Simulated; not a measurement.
# Sb_C in SiC (P6_3mc), charge +1

One charge state (+1) of a substitutional impurity in SiC (P6_3mc), run in a cell of 108 host atoms with 1 C taken out and 1 Sb put in.

Calculated with an electronic-structure code; plane-wave PAW DFT, r2SCAN; relaxation and single points of a defect supercell at fixed charge in a uniform background.

### Step 1. The starting structure

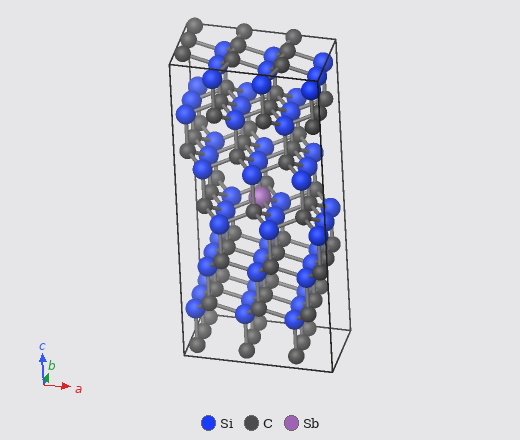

The cell as given, slightly off an axis (silicon blue, carbon dark grey, antimony purple). Bonds to atoms that aren't drawn are left out. Some periodic images of atoms are drawn too.

The cell holds 108 atoms: 54 Si, 53 C and 1 Sb. Cell: a = 9.236 Å, b = 9.236 Å, c = 15.108 Å, α = 90.0°, β = 90.0°, γ = 120.0°. It derives from SiC (space group P6_3mc). Nearest the centre at fractional (0.556, 0.444, 0.542): Sb59 at 0.00 Å, Si89 at 1.89 Å, Si53 at 1.89 Å, Si101 at 1.89 Å, Si51 at 1.89 Å, C23 at 3.08 Å, C47 at 3.08 Å, C11 at 3.08 Å. The cell carries charge +1.

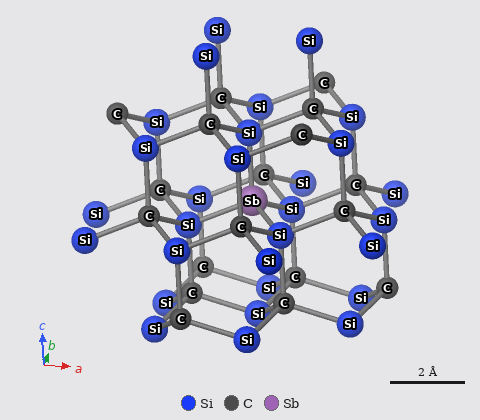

The atoms within 5 Å of the centre.

The host's dielectric constants go in as inputs: (7.09, 7.09, 7.35) for the electrons alone, (10.43, 10.43, 10.95) with the ions, computed on the host (DFPT, PBEsol, on the r2SCAN cell), and a cell off the functional's own equilibrium shifts the ionic part.

The cell's shortest repeat is 9.2 Å.

### Step 2. Relaxation, r2SCAN

Random displacements of about 0.05 Å break the site symmetry at the start, so that the relaxation can reach a distorted minimum if there is one. Forces are taken at one point at (¼, ¼, ¼). The cell holds 1 electron fewer than the neutral one, with a uniform background that keeps it neutral on the whole.

qp1.relax/input.yaml

```yaml
crystal:
  lattice:
    - [9.23599493, 0.0, 0.0]
    - [-4.61799746, 7.99860624, 0.0]
    - [0.0, 0.0, 15.1078644]
  atoms:
    - { symbol: Si, position: [0.11111111, 0.22222222, 0.8329854] }
    - { symbol: Si, position: [0.22222222, 0.11111111, 0.3329854] }
    - { symbol: Si, position: [0.22222222, 0.11111111, 0.66650102] }
[... 1 atom line left out ...]
    - { symbol: Si, position: [0.0, 0.0, 0.49972248] }
[... 3 atom lines left out ...]
    - { symbol: C, position: [0.11111111, 0.22222222, 0.70799668] }
[... 1 atom line left out ...]
    - { symbol: C, position: [0.22222222, 0.11111111, 0.54152848] }
[... 2 atom lines left out ...]
    - { symbol: Si, position: [0.22222222, 0.44444444, 0.3329854] }
    - { symbol: Si, position: [0.22222222, 0.44444444, 0.66650102] }
[... 1 atom line left out ...]
    - { symbol: Si, position: [0.0, 0.33333333, 0.49972248] }
[... 5 atom lines left out ...]
    - { symbol: C, position: [0.22222222, 0.44444444, 0.54152848] }
[... 5 atom lines left out ...]
    - { symbol: Si, position: [0.0, 0.66666667, 0.49972248] }
[... 2 atom lines left out ...]
    - { symbol: C, position: [0.0, 0.66666667, 0.37436694] }
[... 4 atom lines left out ...]
    - { symbol: Si, position: [0.44444444, 0.22222222, 0.8329854] }
    - { symbol: Si, position: [0.55555556, 0.11111111, 0.3329854] }
    - { symbol: Si, position: [0.55555556, 0.11111111, 0.66650102] }
[... 1 atom line left out ...]
    - { symbol: Si, position: [0.33333333, 0.0, 0.49972248] }
[... 2 atom lines left out ...]
    - { symbol: C, position: [0.33333333, 0.0, 0.37436694] }
    - { symbol: C, position: [0.44444444, 0.22222222, 0.70799668] }
[... 1 atom line left out ...]
    - { symbol: C, position: [0.55555556, 0.11111111, 0.54152848] }
[... 1 atom line left out ...]
    - { symbol: Si, position: [0.44444444, 0.55555556, 0.8329854] }
    - { symbol: Si, position: [0.55555556, 0.44444444, 0.3329854] }
    - { symbol: Si, position: [0.55555556, 0.44444444, 0.66650102] }
[... 1 atom line left out ...]
    - { symbol: Si, position: [0.33333333, 0.33333333, 0.49972248] }
[... 2 atom lines left out ...]
    - { symbol: C, position: [0.33333333, 0.33333333, 0.37436694] }
    - { symbol: C, position: [0.44444444, 0.55555556, 0.70799668] }
[... 1 atom line left out ...]
    - { symbol: Sb, position: [0.55555556, 0.44444444, 0.54152848] }
[... 2 atom lines left out ...]
    - { symbol: Si, position: [0.55555556, 0.77777778, 0.3329854] }
    - { symbol: Si, position: [0.55555556, 0.77777778, 0.66650102] }
[... 1 atom line left out ...]
    - { symbol: Si, position: [0.33333333, 0.66666667, 0.49972248] }
[... 2 atom lines left out ...]
    - { symbol: C, position: [0.33333333, 0.66666667, 0.37436694] }
[... 2 atom lines left out ...]
    - { symbol: C, position: [0.55555556, 0.77777778, 0.54152848] }
[... 5 atom lines left out ...]
    - { symbol: Si, position: [0.66666667, 0.0, 0.49972248] }
[... 3 atom lines left out ...]
    - { symbol: C, position: [0.77777778, 0.22222222, 0.70799668] }
[... 3 atom lines left out ...]
    - { symbol: Si, position: [0.77777778, 0.55555556, 0.8329854] }
    - { symbol: Si, position: [0.88888889, 0.44444444, 0.3329854] }
    - { symbol: Si, position: [0.88888889, 0.44444444, 0.66650102] }
[... 1 atom line left out ...]
    - { symbol: Si, position: [0.66666667, 0.33333333, 0.49972248] }
[... 2 atom lines left out ...]
    - { symbol: C, position: [0.66666667, 0.33333333, 0.37436694] }
    - { symbol: C, position: [0.77777778, 0.55555556, 0.70799668] }
[... 1 atom line left out ...]
    - { symbol: C, position: [0.88888889, 0.44444444, 0.54152848] }
[... 2 atom lines left out ...]
    - { symbol: Si, position: [0.88888889, 0.77777778, 0.3329854] }
    - { symbol: Si, position: [0.88888889, 0.77777778, 0.66650102] }
[... 1 atom line left out ...]
    - { symbol: Si, position: [0.66666667, 0.66666667, 0.49972248] }
[... 2 atom lines left out ...]
    - { symbol: C, position: [0.66666667, 0.66666667, 0.37436694] }
    - { symbol: C, position: [0.77777778, 0.88888889, 0.70799668] }
[... 1 atom line left out ...]
    - { symbol: C, position: [0.88888889, 0.77777778, 0.54152848] }
    - { symbol: C, position: [0.77777778, 0.88888889, 0.04152848] }
  host:
    repeats: [3, 3, 1]
    atoms:
      - { symbol: Si, position: [0.33333333, 0.66666667, 0.8329854] }
      - { symbol: Si, position: [0.66666667, 0.33333333, 0.3329854] }
      # ... 10 more atoms of the perfect host
total_charge: 1
basis:
  ecutwfc: 500
  xc_grid: 2
hamiltonian:
  xc: r2scan
  pseudopotentials: { kind: paw, paw: { folder: soft_1 } }
kpoints:
  mp_grid: { grid: [1, 1, 1], shift: [0.25, 0.25, 0.25] }
scf:
  occupations: { method: fixed }
  max_iter: 80
output:
  forces: true
  charged_corrections:
    epsilon: [7.09, 7.09, 7.35]
    static_epsilon: [10.43, 10.43, 10.95]
    defect_position: [0.555556, 0.444444, 0.541528]
relax:
  f_tol: 0.02
  max_steps: 80
  random_displacement: { amplitude: 0.05, seed: 6823 }
checkpoint:
  write: "../qp1.relax.run"
  compress: false
  write_wavefunctions: true
  write_every: 100000
```

Run with:

```console
> dft run input.yaml --threads 4 --pin off --max-ram 15073MiB --backend cpu --events-out ev --progress --plain --runs-dir out
```

Numbers of over 12 decimals in the logs are rounded to 6 here.

The program printed:

```text
[... repeated set-up lines and file paths are left out, and long positions are rounded to six places ...]
Engine: dft, aarch64-unknown-linux-gnu
Pseudopotentials: kind: paw
Pseudopotential: Si, paw, valence charge 4, recommended cutoff 500 eV (meta_gga), soft_1/Si.paw
Pseudopotential: C, paw, valence charge 4, recommended cutoff 500 eV (meta_gga), soft_1/C.paw
Pseudopotential: Sb, paw, valence charge 15, recommended cutoff 500 eV (meta_gga), soft_1/Sb.paw
Functional definition: r2SCAN
  parameter k0 = 0.174
  parameter k1 = 0.065
  parameter a1 = 4.9479
  exchange = r2scan_x(k0 = k0, k1 = k1, a1 = a1)
  correlation = r2scan_c
Crystal: 108 atoms, lattice volume = 1116.095 Å³
Basis set: ecut = 500 eV, 28399 PW (Γ), exchange–correlation on 144×144×240 points (8 copies of the dense FFT grid, shifted against one another)
Bands: 329, of which v1, the nominal top of the filled ones, is band 221 counted from 1 (220 counted from 0)
Symmetry: 1 space group operations
k-points: 1
Non-local potential: Si, projectors of the file, l = 0: 2, l = 1: 2, l = 2: 1
Non-local potential: C, projectors of the file, l = 0: 2, l = 1: 2, l = 2: 1
Non-local potential: Sb, projectors of the file, l = 0: 2, l = 1: 2, l = 2: 2, l = 3: 1
PAW form: soft (Blöchl's): semilocal exchange-correlation on the pseudo side does not see the compensation charge
PAW frozen core: Si, regenerated for the run's functional (the file was generated under x = pbe(κ = 0.804, μ = 0.219515), c = pbe(β = 0.066725))
PAW frozen core: C, regenerated for the run's functional (the file was generated under x = pbe(κ = 0.804, μ = 0.219515), c = pbe(β = 0.066725))
PAW frozen core: Sb, regenerated for the run's functional (the file was generated under x = pbe(κ = 0.804, μ = 0.219515), c = pbe(β = 0.066725))
PAW one-centre angular grid: Si, 302 points (default); XC on 160 Gauss nodes
PAW one-centre angular grid: C, 302 points (default); XC on 219 of its mesh's 2255 points in the sphere
PAW one-centre angular grid: Sb, 590 points (default); XC on 160 Gauss nodes
Initial density: superposition of atomic densities (chi_scale 0.1, normalization cell, long waves kept (reshape's long-wave potential 0.27 eV rms))
Initial wavefunctions: pseudopotential atomic-orbital guess
Functional: x = r2scan, c = r2scan; τ floored in thin density (d = 2e-4 eV/Å³)
SCF iter   1: F=—  HF=-54426.992613 eV  |F-HF|=—  |Δ(HF+E_count)|=         —  Δρ=1.32e-1  dr2=2.40e2  dr2_τ=2.73e1  ethr=3.10e-3  ⟨swp⟩=5.0  Hψ=1119  notcnv=0  defer=106
preconditioner: auto → Resta (q_TF=auto, 2.338 Å⁻¹)  ε∞=3.9  [insulator: Δε(μ)=3.545 eV  Ē_g=13.647 eV  n_scr=244 (ndim 8)  ℏωp=23.1 eV  f_vac=0.000  ε∞_Penn≈3.9]
SCF iter   2: F=—  HF=-54367.594332 eV  |F-HF|=—  |Δ(HF+E_count)|=    5.94e1  Δρ=4.91e-2  dr2=2.54e1  dr2_τ=2.75e0  ethr=3.10e-3  ⟨swp⟩=3.0  Hψ=679  notcnv=0  defer=106
SCF iter   3: F=—  HF=-54369.075121 eV  |F-HF|=—  |Δ(HF+E_count)|=    1.48e0  Δρ=1.87e-2  dr2=2.64e0  dr2_τ=8.91e-2  ethr=3.10e-3  ⟨swp⟩=3.0  Hψ=435  notcnv=0  defer=106
SCF iter   4: F=—  HF=-54369.552994 eV  |F-HF|=—  |Δ(HF+E_count)|=   4.78e-1  Δρ=1.83e-3  dr2=2.93e-2  dr2_τ=3.45e-3  ethr=5.98e-4  ⟨swp⟩=3.0  Hψ=449  notcnv=0  defer=106
SCF iter   5: F=—  HF=-54369.557284 eV  |F-HF|=—  |Δ(HF+E_count)|=   4.29e-3  Δρ=5.03e-4  dr2=2.59e-3  dr2_τ=2.26e-4  ethr=6.62e-6  ⟨swp⟩=3.0  Hψ=451  notcnv=0  defer=106
SCF iter   6: F=—  HF=-54369.557536 eV  |F-HF|=—  |Δ(HF+E_count)|=   2.52e-4  Δρ=1.27e-4  dr2=2.09e-4  dr2_τ=2.25e-5  ethr=5.87e-7  ⟨swp⟩=2.0  Hψ=552  notcnv=0  defer=106
SCF iter   7: F=-54369.557539 eV  HF=-54369.557540 eV  |F-HF|=6.36e-7  |Δ(HF+E_count)|=   3.94e-6  Δρ=2.88e-5  dr2=8.74e-6  dr2_τ=6.77e-7  ethr=2.26e-9  ⟨swp⟩=4.0  Hψ=1189  notcnv=0
SCF 1 converged in 7 iterations: F = -54369.557539 eV  dr2 = 8.74e-6
  greatest PAW one-centre occupation: 0.996 electrons in one spin orbital (limit 2), on the Sb atom at site 58 (counted from 0), in its partial waves of l = 2
relax step   1: F+E_penalty+E_count = -54369.55753889 eV  Δ(F+E_penalty+E_count) = +0.000e0 eV  max|allowed force component| = 2.351e1 eV/Å  Δτ_max = 0.0000 Å  (7 SCF iters, dr2 threshold 1.00e-5 eV, accepted)
[... the SCF cycles and remarks between the steps are left out from here to the last step ...]
relax step   2: F+E_penalty+E_count = -54381.66041656 eV  Δ(F+E_penalty+E_count) = -1.210e1 eV  max|allowed force component| = 8.964e0 eV/Å  Δτ_max = 0.1950 Å  (5 SCF iters, dr2 threshold 1.00e-4 eV, accepted)
relax step   3: F+E_penalty+E_count = -54387.03773431 eV  Δ(F+E_penalty+E_count) = -5.377e0 eV  max|allowed force component| = 1.876e0 eV/Å  Δτ_max = 0.1970 Å  (6 SCF iters, dr2 threshold 1.00e-4 eV, accepted)
relax step   4: F+E_penalty+E_count = -54387.36554968 eV  Δ(F+E_penalty+E_count) = -3.278e-1 eV  max|allowed force component| = 2.404e-1 eV/Å  Δτ_max = 0.0690 Å  (5 SCF iters, dr2 threshold 1.00e-4 eV, accepted)
relax step   5: F+E_penalty+E_count = -54387.36312770 eV  Δ(F+E_penalty+E_count) = +2.422e-3 eV  max|allowed force component| = 1.844e-1 eV/Å  Δτ_max = 0.0208 Å  (5 SCF iters, dr2 threshold 3.61e-6 eV, rejected (line search))
relax step   6: F+E_penalty+E_count = -54387.37218476 eV  Δ(F+E_penalty+E_count) = -6.635e-3 eV  max|allowed force component| = 2.475e-2 eV/Å  Δτ_max = 0.0101 Å  (6 SCF iters, accepted)
SCF iter   1: F=—  HF=-54387.372776 eV  |F-HF|=—  |Δ(HF+E_count)|=         —  Δρ=1.66e-4  dr2=2.64e-4  dr2_τ=3.44e-4  ethr=1.51e-6  ⟨swp⟩=5.0  Hψ=622  notcnv=0  defer=106
SCF iter   2: F=—  HF=-54387.372826 eV  |F-HF|=—  |Δ(HF+E_count)|=   4.96e-5  Δρ=9.63e-5  dr2=8.21e-5  dr2_τ=5.63e-7  ethr=5.97e-8  ⟨swp⟩=2.0  Hψ=558  notcnv=0  defer=106
SCF iter   3: F=—  HF=-54387.372374 eV  |F-HF|=—  |Δ(HF+E_count)|=   4.52e-4  Δρ=1.13e-5  dr2=8.72e-7  dr2_τ=1.01e-7  ethr=1.86e-8  ⟨swp⟩=2.0  Hψ=423  notcnv=0  defer=104
SCF iter   4: F=-54387.372374 eV  HF=-54387.372374 eV  |F-HF|=6.68e-8  |Δ(HF+E_count)|=   4.33e-7  Δρ=3.94e-6  dr2=9.76e-8  dr2_τ=3.98e-9  ethr=2.26e-11  ⟨swp⟩=5.0  Hψ=1202  notcnv=0
SCF 7 converged in 4 iterations: F = -54387.372374 eV  dr2 = 9.76e-8
relax step   7: F+E_penalty+E_count = -54387.37237402 eV  Δ(F+E_penalty+E_count) = -1.893e-4 eV  max|allowed force component| = 4.141e-3 eV/Å  Δτ_max = 0.0031 Å  (4 SCF iters, accepted)
NSCF: frozen V_eff on 1 k-points
the band table was solved once a step of the walk had ended and its energy, with any forces and stress, was formed, with the checks that follow a solve (1717 applications of the Hamiltonian). They found nothing against the state; [...]
iter 1 solved again at ethr=2.21e-11 eV; its pass at ethr=3.10e-3 eV (dr2=9.76e-8 eV) is discarded
SCF iter   1: F=—  HF=-54387.372374 eV  |F-HF|=—  |Δ(HF+E_count)|=         —  Δρ=3.94e-6  dr2=9.76e-8  dr2_τ=3.98e-9  ethr=2.21e-11  ⟨swp⟩=1.0  Hψ=915  notcnv=0
SCF iter   2: F=-54387.372374 eV  HF=-54387.372374 eV  |F-HF|=2.93e-8  |Δ(HF+E_count)|=   4.81e-8  Δρ=2.37e-6  dr2=3.54e-8  dr2_τ=9.15e-10  ethr=2.21e-11  ⟨swp⟩=3.0  Hψ=775  notcnv=0
SCF 8 converged in 2 iterations: F = -54387.372374 eV  dr2 = 3.54e-8
NSCF: frozen V_eff on 1 k-points
the band table was solved once a step of the walk had ended and its energy, with any forces and stress, was formed, with the checks that follow a solve (1061 applications of the Hamiltonian). They found nothing against the state; [...]
SCF converged after 2 iterations
Free energy (F): -54387.372374 eV
Harris-Foulkes:  -54387.372374 eV  (|F-HF|=2.93e-8)
Internal energy: -54387.372374 eV  (E = F + TS)
E sigma→0 (E₀):  -54387.372374 eV
Fermi energy:    9.727977 eV
--- Per-component energies (eV) ---
  E_band       = 1287.297779
  E_kinetic    = 7309.392611
  E_local      = -6862.053813  (includes V_loc(G=0)·N_el)
  E_nonlocal   = 2756.336706
  E_hartree    = 2529.693504
  E_xc         = -5525.537641
  E_vxc        = -6398.043651  (∫ρ·V_xc dr)
  E_paw        = -37945.749807  (= ΣΔE_a)
  E_vpaw       = -875.890897  (= ΣTr[D̂ρ^β])
  E_aug_tail   = 0.000833  (compensation charges beyond the density's cutoff)
  E_vtau       = 298.169138  (kinetic-family band-sum trace: ∫τ·v_τ [+ j·A + Jᵃ·Aᵃ] dr)
  E_ewald      = -16644.520422
  E_core_change = -4.934346  (= ΣΔE_core)
  E_smearing   = -0.000000  (= −TS)
  E_closure    = 0.000000  (closes the sum)
  E_deformation_potential = 18.377970  (in the stress; not in F)
  Σ components = -54387.372374   (vs F -54387.372374, Δ=0.00e0)
--- Forces (eV/Å), atoms counted from 1 ---
  atom   1  Si    -0.00013623    -0.00052010     0.00027104
  atom   2  Si     0.00158926     0.00003915    -0.00071857
  [... 8 atoms left out ...]
  atom  11  C      0.00090575    -0.00052168    -0.00007264
  [... 11 atoms left out ...]
  atom  23  C     -0.00367562     0.00094141    -0.00055117
  [... 23 atoms left out ...]
  atom  47  C      0.00124769     0.00105996    -0.00129040
  [... 3 atoms left out ...]
  atom  51  Si     0.00413901     0.00126800    -0.00293027
  [... 1 atom left out ...]
  atom  53  Si     0.00144491     0.00152200    -0.00062958
  [... 5 atoms left out ...]
  atom  59  Sb    -0.00317300     0.00227626    -0.00068390
  [... 11 atoms left out ...]
  atom  71  C     -0.00251809     0.00226393    -0.00097328
  [... 17 atoms left out ...]
  atom  89  Si    -0.00047477     0.00093998     0.00085273
  [... 11 atoms left out ...]
  atom 101  Si     0.00271070    -0.00137146     0.00000627
  [... 5 atoms left out ...]
  atom 107  C     -0.00018073    -0.00109247    -0.00074826
  [... 1 atom left out ...]
  max |Σ_I F_I| component: 3.71e-2 eV/Å
--- Charged-cell corrections in eV (Makov–Payne, q = +1.000 e, ε = [10.430, 10.430, 10.950]) ---
  F (periodic)     = -54387.372374  (uncorrected; the corrections below are reported, never added to it)
  E_corr1          = +0.166523  (monopole, q²α_M/2ε̄L, of the cell on which ε is isotropic)
  F Makov-Payne    = -54387.205851  (F + E_corr1; no measured alignment; for a localised charge, not one spread in a band: unchecked)
  no potential alignment in this run, which stands beside a crystal: run the host's input off dft write-host-input, and read the two finished runs by dft place-levels (neither reads a slab, a wire or a sheet, whose cell leaves a vacuum)
--- Band table (eV) ---
  k-point 0: bands = ["-18.5755", "-18.5748", "-18.5705", "-18.4885", [... 321 left out ...] "18.3864", "18.4026", "18.4528", "18.4713"]
--- Relaxed structure (7 steps of the walk, 6 accepted, 0 SCFs on fresh bases) ---
  F+E_penalty+E_count = -54387.37237402 eV   max|allowed force component| = 4.141e-3 eV/Å
  atoms:
    - { symbol: Si, position: [0.111447, 0.221685, 0.833626] }
    - { symbol: Si, position: [0.219796, 0.108714, 0.329333] }
    [... 8 atoms left out ...]
    - { symbol: C, position: [0.216719, 0.104862, 0.541914] }
    [... 11 atoms left out ...]
    - { symbol: C, position: [0.216340, 0.445161, 0.541914] }
    [... 23 atoms left out ...]
    - { symbol: C, position: [0.553944, 0.104665, 0.541811] }
    [... 3 atoms left out ...]
    - { symbol: Si, position: [0.555662, 0.444291, 0.696483] }
    [... 1 atom left out ...]
    - { symbol: Si, position: [0.287910, 0.310619, 0.489802] }
    [... 5 atoms left out ...]
    - { symbol: Sb, position: [0.554972, 0.444993, 0.544514] }
    [... 11 atoms left out ...]
    - { symbol: C, position: [0.554777, 0.783621, 0.541959] }
    [... 17 atoms left out ...]
    - { symbol: Si, position: [0.688320, 0.311592, 0.489658] }
    [... 11 atoms left out ...]
    - { symbol: Si, position: [0.689330, 0.712058, 0.489832] }
    [... 5 atoms left out ...]
    - { symbol: C, position: [0.895144, 0.783294, 0.541929] }
    [... 1 atom left out ...]
```

The job ended after 3.6 min (4 threads of Arm Neoverse V1, shared host; peak memory 3.1 GiB).

Relaxation path:

```tsv
step	energy less that of the first step (eV)	largest force component (eV/Å)
1	0.0000	23.5148
2	-12.1029	8.9640
3	-17.4802	1.8759
4	-17.8080	0.2404
5	-17.8056	0.1844
6	-17.8146	0.0247
7	-17.8148	0.0041
```

Relaxation step 5 was tried and not accepted.

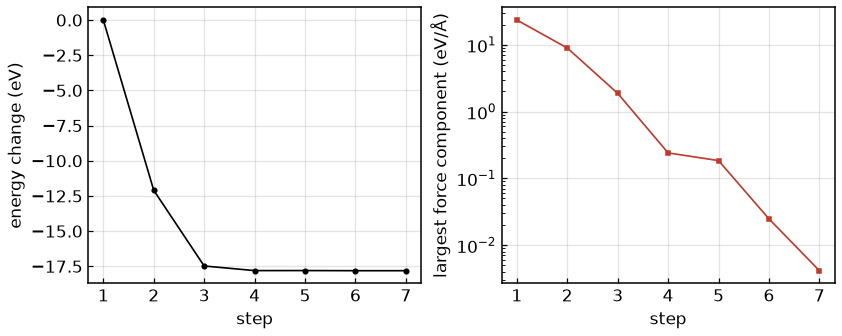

Energy and largest force along the relaxation.

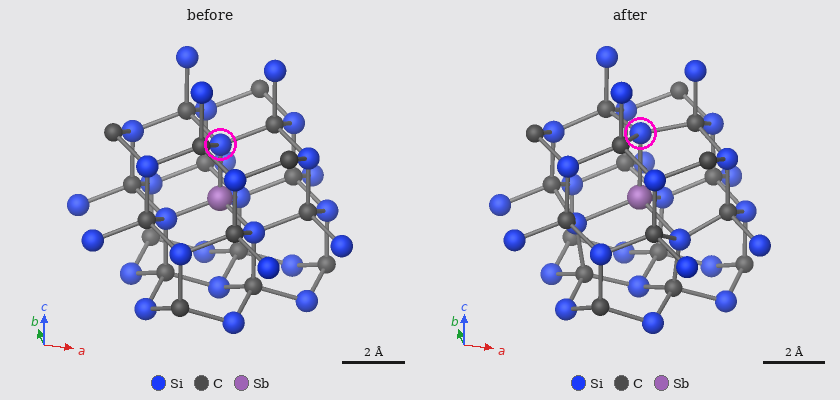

Before and after: the atoms that start within 5 Å of the centre. Si51, which moves most, is ringed if it is among them.

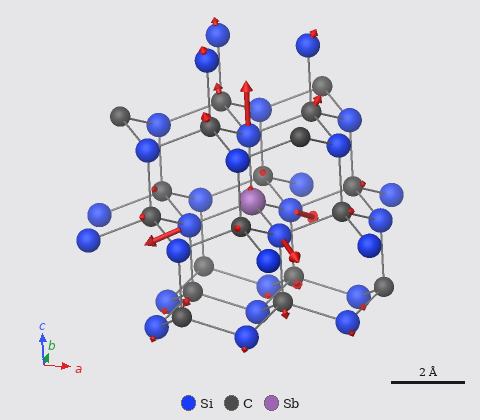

Displacements in the relaxation from the typed sites near the centre, exaggerated; the longest in the cell stands for 0.45 Å.

The atoms that moved most (Å, from the sites as typed, ahead of the random displacement):

```tsv
atom	dx	dy	dz	length
Si51	0.002	-0.001	0.453	0.453
Si101	0.000	0.364	-0.149	0.393
Si53	-0.315	-0.181	-0.150	0.393
Si89	0.300	-0.173	-0.152	0.379
C93	0.053	0.029	0.100	0.117
C45	0.002	-0.060	0.100	0.117
C57	-0.045	0.026	0.100	0.113
C56	-0.053	-0.023	-0.085	0.103
```

The largest force component ends at 0.0041 eV/Å, within the tolerance of 0.02 eV/Å. The energy fell by 17.81 eV, counted from the randomly displaced start.

Neighbours of Sb59 at the end:

```tsv
atom	distance (Å)
Si89	2.289
Si101	2.290
Si53	2.290
Si51	2.296
C23	3.129
C71	3.129
C11	3.133
C107	3.133
C47	3.139
C95	3.139
C57	3.149
C93	3.162
C45	3.162
```

[end of part 1 of 2]

[Logs are printed without paths, hosts, clocks, repeated set-up lines and the standing remarks that a program may print on its own settings, such as how far it seeks lower states.]

[Hosts, paths, dates, database ids (printed as entryN), source tags and the programs' standing remarks are cut or masked in the printed files.]

[A defect's name tells the site on which it was built; relaxed atoms can leave that site.]

[For some hosts the program warned that the k-mesh of the response run may be too coarse for force constants and the static dielectric constant; such warnings are not shown here.]
